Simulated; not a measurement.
# How LiF expands on heating

Griceite (LiF) in the cubic space group Fm3̄m; a = 3.909 Å. Computed with LDA phonons in the quasi-harmonic approximation.

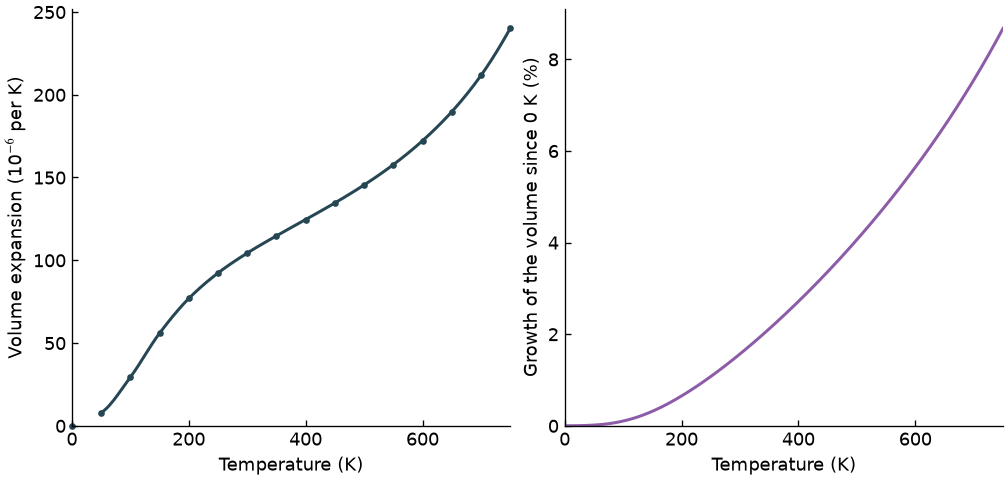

At 300 K the volume grows by 104.3 × 10⁻⁶ per kelvin, which is 34.8 × 10⁻⁶ for a length. From 0 to 750 K the volume grows by 8.67 % in all. The quasi-harmonic approximation behind this lets the phonons depend on the volume and on nothing else, which fails near melting.

Measured cost of this study's runs, whether or not they are used above (unnamed code, LDA, LiF, 2 atoms), all on 4 threads of Arm Neoverse V1, shared host:

| run | k-mesh | cutoff | q-mesh | runs | wall time |
| --- | --- | --- | --- | --- | --- |
| SCF | 8×8×8 | 420 eV | – | 1 | 0.26 s |
| cell relaxation | 10×10×10 | 420 eV | – | 2 | 0.57 to 2.2 s each |
| cell relaxation | 12×12×12 | 420 eV | – | 1 | 0.66 s |
| DFPT phonons and thermal expansion | 12×12×12 | 487.2 eV | 2×2×2 | 1 | 72 s |
